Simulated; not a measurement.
# Band structure of CsSnBr₃

CsSnBr₃ in the cubic space group Pm3̄m, with a = 5.839 Å. The bands below were calculated with the PBE functional and spin–orbit coupling (a plane-wave cutoff of 420 eV and 4 × 4 × 4 k-points). Zero is the top of the valence band.

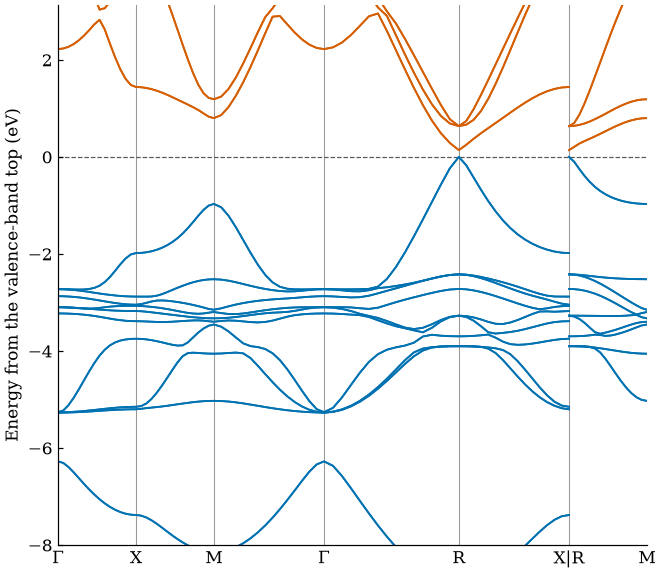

Both band edges lie at R on this path. The gap is 0.14 eV and direct on this path, to within 0.01 eV. The uppermost set of filled bands, nine in number, spans 5.3 eV on these lines. Gaps from PBE tend to fall short of measured ones, often by a third or more.

| point | highest filled (eV) | lowest empty (eV) | difference (eV) |
| --- | --- | --- | --- |
| Γ | −2.73 | 2.22 | 4.95 |
| X | −1.98 | 1.44 | 3.42 |
| M | −0.97 | 0.80 | 1.77 |
| R | 0.00 | 0.14 | 0.14 |

The run (SCF, bands and DOS, PBE, spin-orbit, CsSnBr3, 5 atoms, k-mesh 4×4×4, cutoff 420 eV, dense mesh 8×8×8) took 4.5 min on 2 threads of Arm Neoverse V2, shared host.
